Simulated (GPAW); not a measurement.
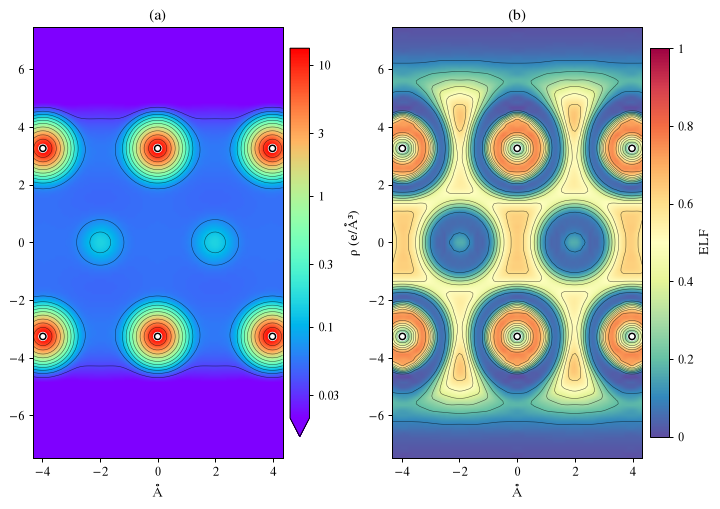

Figure. Ca (slab). (a) valence electron density; (b) ELF on the (11̄0) plane of the calculation cell, a cut from vacuum to vacuum. Circles mark the nuclei in the plane (Ca).

These are results of GPAW Kohn-Sham DFT of a periodic cell, RPBE, GPAW PAW data sets (gpaw-data 1.2.1) (GPAW), not measurements.

In a PAW calculation such maps are meaningful between the atoms, not at the nuclei.

```yaml
crystal:
  lattice:
    - [3.98000, 0.00000, 0.00000]
    - [-1.99000, 3.44678, 0.00000]
    - [0.00000, 0.00000, 21.52000]
  atoms:
    - { symbol: Ca, position: [0.33333, 0.66667, 0.34851] }
    - { symbol: Ca, position: [0.66667, 0.33333, 0.50000] }
    - { symbol: Ca, position: [0.33333, 0.66667, 0.65149] }
```

Question: Read the bonding off the picture.

Answer:
- The plane passes through Ca nuclei.
- Ca–Ca (3.98 Å): ρ is about 0.06 e/Å³ halfway; the ELF reaches about 0.55 near the midpoint; no shared electron pair shows on this line.
- The density dies away to nearly zero in the vacuum.
- The features right at Ca lie inside the PAW spheres, where the map follows smoothed inner orbitals and isn't to be read closely.

The GPAW run behind this (3 atoms in its input) took 37 s of wall time on one thread of Arm Neoverse V1. The host was shared with other jobs.
